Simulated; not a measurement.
# GaAsSe3: what a guessed cell relaxes into, part 2 of 4

Aim: relax a trial structure of GaAsSe3 and see where it ends.

DFT PBE, scalar-relativistic, plane waves, PAW.

## 3. Rough relaxation on the coarse mesh

Contents of input.yaml:

```yaml
crystal:
  lattice:
    - [4.99264483, 0.0, 0.0]
    - [0.0, 4.99264483, 0.0]
    - [0.0, 0.0, 5.10993748]
  atoms:
    - { symbol: Ga, position: [0.5, 0.5, 0.55898398] }
    - { symbol: As, position: [0.0, 0.0, 0.004599] }
    - { symbol: Se, position: [0.0, 0.0, 0.479002] }
    - { symbol: Se, position: [0.5, 0.0, 0.95070797] }
    - { symbol: Se, position: [0.0, 0.5, 0.95070797] }
basis:
  ecutwfc: 420
kpoints:
  mp_grid: { grid: [4, 4, 4] }
hamiltonian:
  xc: pbe
scf:
  occupations: { method: gaussian, width: 0.1 }
  lower_state_search: "off"
output:
  forces: true
  stress: true
  eigenvalues: true
relax:
  adjacent_minimum: "off"
  f_tol: 0.04
  max_steps: 70
  cell: { stress_tol: 0.4 }
```

On the command line:

```bash
$ dft run input.yaml --threads 1 --pin off --max-ram 2560MiB --backend cpu --events-out ev --progress --plain --runs-dir out
```

What it wrote:

```text
Warning: RAYON_NUM_THREADS=1 ignored (pool sized by the plan → 1); use --threads N
Engine: dft, aarch64-unknown-linux-gnu
Pseudopotentials: kind: paw
Pseudopotential: Ga, paw, valence charge 13, recommended cutoff 420 eV (normal), Ga.paw
Pseudopotential: As, paw, valence charge 15, recommended cutoff 420 eV (normal), As.paw
Pseudopotential: Se, paw, valence charge 16, recommended cutoff 420 eV (normal), Se.paw
Functional definition: PBE
  parameter kappa = 0.804
  parameter beta = 0.06672455060314922
  exchange = pbe_x(kappa = kappa, mu = beta*pi^2/3)
  correlation = pbe_c(beta = beta)
Crystal: 5 atoms, lattice volume = 127.373 Å³
Basis set: ecut = 420 eV, 2525 PW (Γ), exchange–correlation on 72×72×72 points (8 copies of the dense FFT grid, shifted against one another)
Bands: 46, of which v1, the nominal top of the filled ones, is band 38 counted from 1 (37 counted from 0)
Symmetry: 8 space group operations
Space group: P4mm (ITA 99), of the structure as read, at distance tolerance 5.0e-5 Å
k-points: 18 of 64 (time reversal used)
Non-local potential: Ga, projectors of the file, l = 0: 2, l = 1: 2, l = 2: 3, l = 3: 1
Non-local potential: As, projectors of the file, l = 0: 2, l = 1: 2, l = 2: 3, l = 3: 1
Non-local potential: Se, projectors of the file, l = 0: 2, l = 1: 2, l = 2: 3, l = 3: 1
PAW form: soft (Blöchl's): semilocal exchange-correlation on the pseudo side does not see the compensation charge
PAW one-centre angular grid: Ga, 590 points (default); XC on 64 Gauss nodes
PAW one-centre angular grid: As, 590 points (default); XC on 64 Gauss nodes
PAW one-centre angular grid: Se, 590 points (default); XC on 64 Gauss nodes
Initial density: superposition of atomic densities (neutral atoms: chi_scale 0, normalization atom), corrected by the library's trained network
Initial wavefunctions: pseudopotential atomic-orbital guess
Functional: x = pbe(κ = 0.804, μ = 0.2195149727645171), c = pbe(β = 0.06672455060314922)
SCF iter   1: F=—  HF=-25044.912390 eV  |F-HF|=—  |Δ(HF+E_count)|=         —  Δρ=4.25e-3  dr2=6.27e-2  ethr=1.77e-3  ⟨swp⟩=5.7  Hψ=3038  notcnv=0  defer=7
preconditioner: auto → LDOS  [metal: Δε(μ)=0.054 eV  Ē_g=11.868 eV  σ=0.100 eV  W_gap=0.28  n_scr=28 (ndim 8)  ℏωp=19.7 eV  f_vac=0.057  D(μ)=6.54/eV (n_scr^D=64)  β→1.0]
SCF iter   2: F=—  HF=-25044.904719 eV  |F-HF|=—  |Δ(HF+E_count)|=   7.67e-3  Δρ=1.95e-3  dr2=7.17e-3  ethr=8.25e-5  ⟨swp⟩=1.9  Hψ=1075  notcnv=0  defer=16
SCF iter   3: F=—  HF=-25044.903910 eV  |F-HF|=—  |Δ(HF+E_count)|=   8.09e-4  Δρ=1.16e-3  dr2=4.76e-3  ethr=9.44e-6  ⟨swp⟩=2.0  Hψ=1235  notcnv=0  defer=16
SCF iter   4: F=—  HF=-25044.903203 eV  |F-HF|=—  |Δ(HF+E_count)|=   7.08e-4  Δρ=3.93e-4  dr2=4.69e-4  ethr=6.26e-6  ⟨swp⟩=2.0  Hψ=955  notcnv=0  defer=16
SCF iter   5: F=—  HF=-25044.903116 eV  |F-HF|=—  |Δ(HF+E_count)|=   8.65e-5  Δρ=1.74e-4  dr2=8.12e-5  ethr=6.17e-7  ⟨swp⟩=2.0  Hψ=1058  notcnv=0  defer=16
SCF iter   6: F=—  HF=-25044.903086 eV  |F-HF|=—  |Δ(HF+E_count)|=   2.99e-5  Δρ=7.19e-5  dr2=9.35e-6  ethr=1.07e-7  ⟨swp⟩=2.0  Hψ=1109  notcnv=0  defer=16
SCF iter   7: F=—  HF=-25044.903085 eV  |F-HF|=—  |Δ(HF+E_count)|=   1.03e-6  Δρ=3.27e-5  dr2=1.33e-6  ethr=1.23e-8  ⟨swp⟩=2.0  Hψ=1104  notcnv=0  defer=16
SCF iter   8: F=—  HF=-25044.903085 eV  |F-HF|=—  |Δ(HF+E_count)|=   3.75e-7  Δρ=1.29e-5  dr2=4.62e-7  ethr=1.75e-9  ⟨swp⟩=2.0  Hψ=1077  notcnv=0  defer=16
SCF iter   9: F=-25044.903085 eV  HF=-25044.903085 eV  |F-HF|=6.29e-8  |Δ(HF+E_count)|=   2.64e-8  Δρ=5.13e-6  dr2=7.68e-8  ethr=1.32e-10  ⟨swp⟩=8.0  Hψ=3565  notcnv=0
SCF 1 converged in 9 iterations: F = -25044.903085 eV  dr2 = 7.68e-8
relax step   1: F+E_penalty+E_count = -25044.90308464 eV  Δ(F+E_penalty+E_count) = +0.000e0 eV  max|allowed force component| = 1.492e0 eV/Å  Δτ_max = 0.0000 Å  P = +2.069 GPa  Ω = 127.373 Å³  (9 SCF iters, dr2 threshold 1.00e-7 eV, accepted)
Crystal: 5 atoms, lattice volume = 133.570 Å³
Basis set: ecut = 420 eV, 2629 PW (Γ), exchange–correlation on 72×72×72 points (8 copies of the dense FFT grid, shifted against one another)
Initial density: handed on by an earlier stage of this run
Initial wavefunctions: those handed on with the density
iter 1 solved again at ethr=1.10e-4 eV; its pass at ethr=3.10e-3 eV (dr2=8.36e-2 eV) is discarded
SCF iter   1: F=—  HF=-25045.434901 eV  |F-HF|=—  |Δ(HF+E_count)|=         —  Δρ=8.51e-3  dr2=8.55e-2  ethr=1.10e-4  ⟨swp⟩=1.8  Hψ=4074  notcnv=0
preconditioner: auto → LDOS  [metal: Δε(μ)=0.065 eV  Ē_g=11.629 eV  σ=0.100 eV  W_gap=0.33  n_scr=28 (ndim 8)  ℏωp=19.3 eV  f_vac=0.097  D(μ)=4.60/eV (n_scr^D=28)  β→1.0]
SCF iter   2: F=—  HF=-25045.432111 eV  |F-HF|=—  |Δ(HF+E_count)|=   2.79e-3  Δρ=5.02e-3  dr2=6.98e-2  ethr=1.10e-4  ⟨swp⟩=3.0  Hψ=1777  notcnv=0
SCF iter   3: F=—  HF=-25045.412280 eV  |F-HF|=—  |Δ(HF+E_count)|=   1.98e-2  Δρ=7.91e-4  dr2=1.25e-3  ethr=9.19e-5  ⟨swp⟩=2.0  Hψ=1141  notcnv=0
SCF iter   4: F=—  HF=-25045.412168 eV  |F-HF|=—  |Δ(HF+E_count)|=   1.12e-4  Δρ=2.27e-4  dr2=1.29e-4  ethr=1.64e-6  ⟨swp⟩=2.0  Hψ=1401  notcnv=0
SCF iter   5: F=—  HF=-25045.412115 eV  |F-HF|=—  |Δ(HF+E_count)|=   5.27e-5  Δρ=9.39e-5  dr2=1.32e-5  ethr=1.70e-7  ⟨swp⟩=2.0  Hψ=1239  notcnv=0
SCF iter   6: F=—  HF=-25045.412116 eV  |F-HF|=—  |Δ(HF+E_count)|=   4.34e-7  Δρ=3.52e-5  dr2=2.84e-6  ethr=1.73e-8  ⟨swp⟩=2.0  Hψ=1247  notcnv=0
SCF iter   7: F=-25045.412114 eV  HF=-25045.412114 eV  |F-HF|=6.31e-8  |Δ(HF+E_count)|=   1.26e-6  Δρ=1.13e-5  dr2=1.39e-7  ethr=6.58e-10  ⟨swp⟩=4.6  Hψ=3861  notcnv=0
SCF 2 converged in 7 iterations: F = -25045.412114 eV  dr2 = 1.39e-7
relax step   2: F+E_penalty+E_count = -25045.41211433 eV  Δ(F+E_penalty+E_count) = -5.090e-1 eV  max|allowed force component| = 1.425e0 eV/Å  Δτ_max = 0.1813 Å  P = -0.557 GPa  Ω = 133.570 Å³  energy of the carried Pulay correction = -5.575e-4 eV  (7 SCF iters, dr2 threshold 5.00e-7 eV, accepted)
Crystal: 5 atoms, lattice volume = 134.598 Å³
Basis set: ecut = 420 eV, 2599 PW (Γ), exchange–correlation on 72×72×72 points (8 copies of the dense FFT grid, shifted against one another)
iter 1 solved again at ethr=1.23e-4 eV; its pass at ethr=3.10e-3 eV (dr2=9.38e-2 eV) is discarded
SCF iter   1: F=—  HF=-25045.624319 eV  |F-HF|=—  |Δ(HF+E_count)|=         —  Δρ=8.89e-3  dr2=9.69e-2  ethr=1.23e-4  ⟨swp⟩=2.0  Hψ=4537  notcnv=0
preconditioner: auto → LDOS  [metal: Δε(μ)=0.088 eV  Ē_g=11.647 eV  σ=0.100 eV  W_gap=0.45  n_scr=28 (ndim 8)  ℏωp=19.2 eV  f_vac=0.117  D(μ)=6.09/eV (n_scr^D=56)  β→1.0]
SCF iter   2: F=—  HF=-25045.613914 eV  |F-HF|=—  |Δ(HF+E_count)|=   1.04e-2  Δρ=4.83e-3  dr2=5.89e-2  ethr=1.23e-4  ⟨swp⟩=3.0  Hψ=1792  notcnv=0
SCF iter   3: F=—  HF=-25045.598391 eV  |F-HF|=—  |Δ(HF+E_count)|=   1.55e-2  Δρ=9.20e-4  dr2=2.24e-3  ethr=7.75e-5  ⟨swp⟩=3.2  Hψ=1663  notcnv=0
SCF iter   4: F=—  HF=-25045.598055 eV  |F-HF|=—  |Δ(HF+E_count)|=   3.36e-4  Δρ=3.51e-4  dr2=2.35e-4  ethr=2.95e-6  ⟨swp⟩=2.0  Hψ=1205  notcnv=0
SCF iter   5: F=—  HF=-25045.598016 eV  |F-HF|=—  |Δ(HF+E_count)|=   3.91e-5  Δρ=1.15e-4  dr2=3.58e-5  ethr=3.10e-7  ⟨swp⟩=2.0  Hψ=1238  notcnv=0
SCF iter   6: F=—  HF=-25045.598014 eV  |F-HF|=—  |Δ(HF+E_count)|=   2.02e-6  Δρ=6.83e-5  dr2=7.84e-6  ethr=4.71e-8  ⟨swp⟩=2.0  Hψ=1478  notcnv=0
SCF iter   7: F=—  HF=-25045.598012 eV  |F-HF|=—  |Δ(HF+E_count)|=   2.35e-6  Δρ=2.12e-5  dr2=1.46e-6  ethr=1.03e-8  ⟨swp⟩=2.4  Hψ=1408  notcnv=0
SCF iter   8: F=-25045.598011 eV  HF=-25045.598012 eV  |F-HF|=1.25e-7  |Δ(HF+E_count)|=   6.30e-8  Δρ=7.44e-6  dr2=8.28e-8  ethr=6.58e-10  ⟨swp⟩=7.0  Hψ=3818  notcnv=0
SCF 3 converged in 8 iterations: F = -25045.598011 eV  dr2 = 8.28e-8
relax step   3: F+E_penalty+E_count = -25045.59801149 eV  Δ(F+E_penalty+E_count) = -1.859e-1 eV  max|allowed force component| = 9.500e-1 eV/Å  Δτ_max = 0.1948 Å  P = -0.224 GPa  Ω = 134.598 Å³  energy of the carried Pulay correction = -6.474e-4 eV  (8 SCF iters, dr2 threshold 5.00e-7 eV, accepted)
[... 13 lines left out ...]
relax step   4: F+E_penalty+E_count = -25045.74531984 eV  Δ(F+E_penalty+E_count) = -1.473e-1 eV  max|allowed force component| = 4.015e-1 eV/Å  Δτ_max = 0.1412 Å  P = -0.612 GPa  Ω = 137.461 Å³  energy of the carried Pulay correction = -8.943e-4 eV  (8 SCF iters, dr2 threshold 5.00e-7 eV, accepted)
[... 14 lines left out ...]
relax step   5: F+E_penalty+E_count = -25045.84207041 eV  Δ(F+E_penalty+E_count) = -9.675e-2 eV  max|allowed force component| = 2.264e-1 eV/Å  Δτ_max = 0.1957 Å  P = +0.399 GPa  Ω = 136.359 Å³  energy of the carried Pulay correction = -7.999e-4 eV  (9 SCF iters, dr2 threshold 5.00e-7 eV, accepted)
[... 14 lines left out ...]
relax step   6: F+E_penalty+E_count = -25045.87359750 eV  Δ(F+E_penalty+E_count) = -3.153e-2 eV  max|allowed force component| = 2.003e-1 eV/Å  Δτ_max = 0.1071 Å  P = -0.163 GPa  Ω = 140.539 Å³  energy of the carried Pulay correction = -1.154e-3 eV  (9 SCF iters, dr2 threshold 5.00e-7 eV, accepted)
[... 12 lines left out ...]
relax step   7: F+E_penalty+E_count = -25045.87471827 eV  Δ(F+E_penalty+E_count) = -1.121e-3 eV  max|allowed force component| = 1.112e-1 eV/Å  Δτ_max = 0.0682 Å  P = +0.342 GPa  Ω = 141.745 Å³  energy of the carried Pulay correction = -1.254e-3 eV  (8 SCF iters, dr2 threshold 5.00e-7 eV, accepted)
[... 12 lines left out ...]
relax step   8: F+E_penalty+E_count = -25045.87795798 eV  Δ(F+E_penalty+E_count) = -3.240e-3 eV  max|allowed force component| = 2.764e-2 eV/Å  Δτ_max = 0.0325 Å  P = -0.037 GPa  Ω = 141.682 Å³  energy of the carried Pulay correction = -1.249e-3 eV  (8 SCF iters, dr2 threshold 5.00e-7 eV, accepted)
Basis set: ecut = 420 eV, 2735 PW (Γ), exchange–correlation on 72×72×80 points (8 copies of the dense FFT grid, shifted against one another)
Initial wavefunctions: pseudopotential atomic-orbital guess (no wavefunctions were taken with the density)
iter 1 solved again at ethr=1.56e-7 eV; its pass at ethr=3.10e-3 eV (dr2=1.19e-4 eV) is discarded
SCF iter   1: F=—  HF=-25045.851779 eV  |F-HF|=—  |Δ(HF+E_count)|=         —  Δρ=1.40e-3  dr2=9.45e-5  ethr=1.56e-7  ⟨swp⟩=2.7  Hψ=4782  notcnv=0
preconditioner: auto → LDOS  [metal: Δε(μ)=0.014 eV  Ē_g=11.909 eV  σ=0.100 eV  W_gap=0.08  n_scr=28 (ndim 8)  ℏωp=18.7 eV  f_vac=0.165  D(μ)=3.63/eV (n_scr^D=28)  β→1.0]
SCF iter   2: F=—  HF=-25045.887498 eV  |F-HF|=—  |Δ(HF+E_count)|=   3.57e-2  Δρ=1.71e-4  dr2=3.26e-5  ethr=1.24e-7  ⟨swp⟩=3.0  Hψ=1726  notcnv=0
SCF iter   3: F=—  HF=-25045.887301 eV  |F-HF|=—  |Δ(HF+E_count)|=   1.97e-4  Δρ=1.07e-4  dr2=8.96e-6  ethr=4.29e-8  ⟨swp⟩=2.0  Hψ=1511  notcnv=0
SCF iter   4: F=—  HF=-25045.887474 eV  |F-HF|=—  |Δ(HF+E_count)|=   1.72e-4  Δρ=3.36e-5  dr2=1.37e-6  ethr=1.18e-8  ⟨swp⟩=2.0  Hψ=1140  notcnv=0
SCF iter   5: F=—  HF=-25045.887494 eV  |F-HF|=—  |Δ(HF+E_count)|=   2.04e-5  Δρ=1.26e-5  dr2=5.86e-7  ethr=1.80e-9  ⟨swp⟩=2.0  Hψ=1509  notcnv=0
SCF iter   6: F=—  HF=-25045.887494 eV  |F-HF|=—  |Δ(HF+E_count)|=   5.01e-8  Δρ=6.22e-6  dr2=1.30e-7  ethr=7.71e-10  ⟨swp⟩=2.0  Hψ=1237  notcnv=0
SCF iter   7: F=—  HF=-25045.887494 eV  |F-HF|=—  |Δ(HF+E_count)|=   2.11e-9  Δρ=2.76e-6  dr2=2.98e-8  ethr=1.70e-10  ⟨swp⟩=2.1  Hψ=993  notcnv=0
SCF iter   8: F=—  HF=-25045.887494 eV  |F-HF|=—  |Δ(HF+E_count)|=   5.08e-9  Δρ=1.19e-6  dr2=5.34e-9  ethr=3.92e-11  ⟨swp⟩=2.0  Hψ=1237  notcnv=0
SCF iter   9: F=-25045.887494 eV  HF=-25045.887494 eV  |F-HF|=2.55e-11  |Δ(HF+E_count)|=  3.78e-10  Δρ=3.70e-7  dr2=5.21e-10  ethr=4.21e-12  ⟨swp⟩=4.0  Hψ=2554  notcnv=0
the search or the solves at the SCF's close seem to have found levels that the self-consistency loop had missed (the run counts 1). By its estimate they hold under 1e-12 electrons; where the run keeps them, the occupations were computed again with them
SCF 9 converged in 9 iterations: F = -25045.887494 eV  dr2 = 5.21e-10
relax step   9: F+E_penalty+E_count = -25045.88749398 eV  Δ(F+E_penalty+E_count) = -9.536e-3 eV  max|allowed force component| = 2.620e-2 eV/Å  Δτ_max = 0.0000 Å  P = +0.091 GPa  Ω = 141.682 Å³  stress off target by 3.02e-1 GPa  SCF on the basis re-selected at this cell (its energy is not comparable with the rows above)  (9 SCF iters)
basis re-selected at this cell: Δ(F+E_penalty+E_count) = -9.536e-3 eV, ΔP = +0.128 GPa vs the last step (what re-selecting the basis moved, of the pressure what is left beyond the Pulay correction that the steps carried, after the strain that the cell walked since its last selection, with what the two solves' SCF thresholds leave and, on support functions, any second-order correction that the steps lacked; it is no measure of the basis error at this ecutwfc). The dense FFT grid was sized anew with the basis: this SCF ran on 36×36×40 points, the steps before it on 36×36×36, so part of this shift can come from that change (see relax.cell in the input reference). This SCF's stress stands 3.02e-1 GPa from its target on what of the cell is left free (relax.cell.stress_tol is 4.00e-1 GPa) and its largest allowed force component is 2.62e-2 eV/Å (relax.f_tol is 4.00e-2 eV/Å): within both
SCF converged after 9 iterations
Free energy (F): -25045.887494 eV
Harris-Foulkes:  -25045.887494 eV  (|F-HF|=2.55e-11)
Internal energy: -25045.869296 eV  (E = F + TS)
E sigma→0 (E₀):  -25045.878395 eV
Entropy (-TS):   -0.018198 eV (-3.640 meV/atom)
Fermi energy:    5.693983 eV
--- Per-component energies (eV) ---
  E_band       = -1635.410914
  E_kinetic    = 567.633353
  E_local      = -12846.169946  (includes V_loc(G=0)·N_el)
  E_nonlocal   = -2032.258564
  E_hartree    = 6311.764121
  E_xc         = -457.870476
  E_vxc        = -427.235685  (∫ρ·V_xc dr)
  E_paw        = -9556.731471  (= ΣΔE_a)
  E_vpaw       = 479.092635  (= ΣTr[D̂ρ^β])
  E_aug_tail   = -0.001824  (compensation charges beyond the density's cutoff)
  E_ewald      = -7032.234488
  E_smearing   = -0.018198  (= −TS)
  E_closure    = 0.000000  (closes the sum)
  Σ components = -25045.887494   (vs F -25045.887494, Δ=0.00e0)
--- Forces (eV/Å), atoms counted from 1 ---
  atom   1  Ga     0.00000000     0.00000000     0.02615134
  atom   2  As    -0.00000000    -0.00000000    -0.02620619
  atom   3  Se     0.00000000     0.00000000     0.00670700
  atom   4  Se     0.00000000    -0.00000000    -0.00333129
  atom   5  Se    -0.00000000     0.00000000    -0.00333129
  max |Σ_I F_I| component: 1.04e-5 eV/Å
--- Stress (GPa, compression-positive) ---
       -0.014434       0.000000       0.000000
        0.000000      -0.014434       0.000000
        0.000000       0.000000       0.301537
  P = ⅓ Tr σ = 0.0909 GPa (0.909 kbar)
--- Band table (eV; the first three rows and the last of 18) ---
  k-point 0: bands = ["-41.9312", "-41.9300", "-41.9006", "-41.8972", "-41.8807", "-41.8807", "-41.7745", "-41.7745", "-41.7741", "-41.7729", "-41.2401", "-41.1649", "-41.1649", "-40.9722", "-40.9720", "-30.7208", "-30.7171", "-30.6703", "-30.6693", "-30.6693", "-8.9933", "-8.6063", "-8.5766", "-8.5766", "-8.5641", "-8.5377", "-6.4435", "-6.1093", "-3.1957", "0.2202", "0.2202", "1.9058", "2.1998", "4.0521", "4.0521", "4.5761", "5.1518", "5.1518", "5.2315", "8.1852", "8.3771", "8.3771", "10.7141", "11.3481", "11.9304", "11.9304"]
  k-point 1: bands = ["-41.9312", "-41.9300", "-41.9006", "-41.8972", "-41.8807", "-41.8807", "-41.7745", "-41.7745", "-41.7741", "-41.7729", "-41.2401", "-41.1649", "-41.1649", "-40.9722", "-40.9720", "-30.7208", "-30.7171", "-30.6703", "-30.6694", "-30.6694", "-8.9293", "-8.6062", "-8.5767", "-8.5767", "-8.5633", "-8.5377", "-6.6440", "-6.1082", "-2.9948", "0.2632", "0.2632", "1.4798", "2.8365", "3.9204", "3.9204", "4.5215", "5.0009", "5.0009", "5.1630", "8.1705", "9.0134", "9.0134", "9.7423", "11.4122", "11.6080", "11.6080"]
  k-point 2: bands = ["-41.9312", "-41.9300", "-41.9006", "-41.8972", "-41.8807", "-41.8807", "-41.7745", "-41.7745", "-41.7741", "-41.7729", "-41.2401", "-41.1649", "-41.1649", "-40.9722", "-40.9720", "-30.7208", "-30.7171", "-30.6703", "-30.6694", "-30.6694", "-8.8578", "-8.6061", "-8.5767", "-8.5767", "-8.5621", "-8.5377", "-6.8378", "-6.1071", "-2.8043", "0.3087", "0.3087", "1.2283", "3.5469", "3.7724", "3.7724", "4.4689", "4.7827", "4.9091", "4.9091", "8.1026", "9.1936", "9.7995", "9.7995", "11.1517", "11.1517", "11.4823"]
  k-point 17: bands = ["-41.9306", "-41.9306", "-41.8989", "-41.8989", "-41.8810", "-41.8804", "-41.7748", "-41.7743", "-41.7735", "-41.7735", "-41.2401", "-41.1649", "-41.1649", "-40.9722", "-40.9720", "-30.7205", "-30.7172", "-30.6701", "-30.6693", "-30.6693", "-8.6182", "-8.6182", "-8.5684", "-8.5551", "-8.5433", "-7.3534", "-7.0248", "-7.0248", "-4.9669", "-0.6888", "2.0393", "2.0393", "2.1699", "4.5760", "5.1085", "5.6195", "5.6195", "5.6840", "5.9845", "7.0706", "7.0706", "9.3761", "10.8145", "10.8145", "11.2079", "12.8533"]
--- Relaxed structure (8 steps of the walk, 8 accepted, 1 SCFs on fresh bases) ---
  F+E_penalty+E_count = -25045.88749398 eV   max|allowed force component| = 2.620e-2 eV/Å   (the final SCF, on the basis selected at the relaxed cell)
  cell:  # Å, volume = 141.6818 Å³
    - [4.886014614635382, 2.866619867660121e-34, 1.4770058989031674e-16]
    - [2.866619867660121e-34, 4.886014614635382, 6.497671700029608e-33]
    - [1.5117053301358883e-16, 6.650322080434593e-33, 5.934780096392928]
  atoms:
    - { symbol: Ga, position: [0.5, 0.5, 0.6754446597885703] }
    - { symbol: As, position: [8.144040178282552e-18, -3.0860275624889374e-35, 0.04555397965504715] }
    - { symbol: Se, position: [-9.780234233494719e-18, -1.8516165374933615e-34, 0.4298188813898407] }
    - { symbol: Se, position: [0.5, -2.1910795693671446e-33, 0.8965916995832709] }
    - { symbol: Se, position: [-1.0761208631642727e-17, 0.5, 0.8965916995832709] }
```

Wall time 3.2 min (1 thread of Arm Neoverse N1, shared host); peak memory 0.44 GiB.

The steps of the relaxation:

| step | E - E(step 1) (eV/cell) | largest force component (eV/Å) | pressure (GPa) | volume (Å³) |
| --- | --- | --- | --- | --- |
| 1 | 0.0000 | 1.4920 | 2.07 | 127.37 |
| 2 | -0.5090 | 1.4251 | -0.56 | 133.57 |
| 3 | -0.6949 | 0.9500 | -0.22 | 134.60 |
| 4 | -0.8422 | 0.4015 | -0.61 | 137.46 |
| 5 | -0.9390 | 0.2264 | 0.40 | 136.36 |
| 6 | -0.9705 | 0.2003 | -0.16 | 140.54 |
| 7 | -0.9716 | 0.1112 | 0.34 | 141.74 |
| 8 | -0.9749 | 0.0276 | -0.04 | 141.68 |
| 9 | -0.9844 | 0.0262 | 0.09 | 141.68 |

Step 1 is the start. Step 9 repeats the geometry before it on a plane-wave basis chosen anew for that cell, so its energy need not be comparable with the rows above.

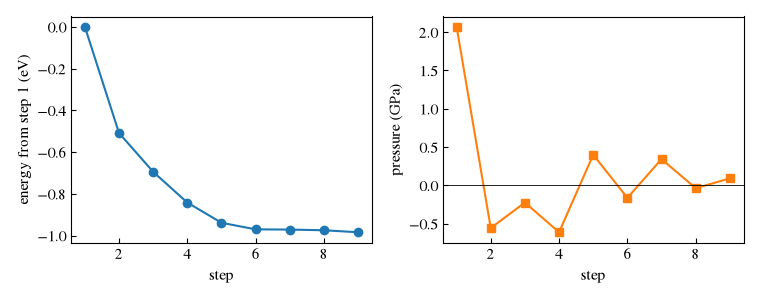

Energy and pressure along the relaxation.

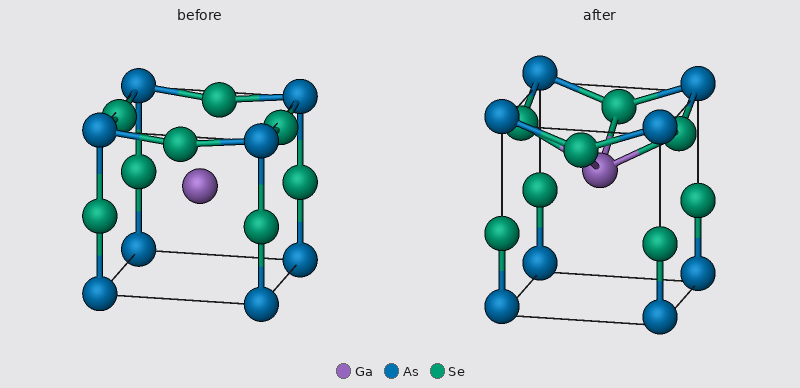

Before and after, at one scale.

|  | before | after | change |
| --- | --- | --- | --- |
| a (Å) | 4.993 | 4.886 | -2.1 % |
| b (Å) | 4.993 | 4.886 | -2.1 % |
| c (Å) | 5.110 | 5.935 | +16.1 % |
| volume (Å³/atom) | 25.47 | 28.34 | +11.2 % |
| shortest distance (Å) | 2.424 | 2.281 | -5.9 % |
| space group (0.01 Å) | P4mm | P4mm | same |

The end holds layers, chains or molecules that no bond joins, and this functional has no dispersion term, so the space between them comes out too large.

The run keeps the 8 symmetry operations of the start, so it could not have lowered the symmetry.

(Part 2 of 4 ends here.)
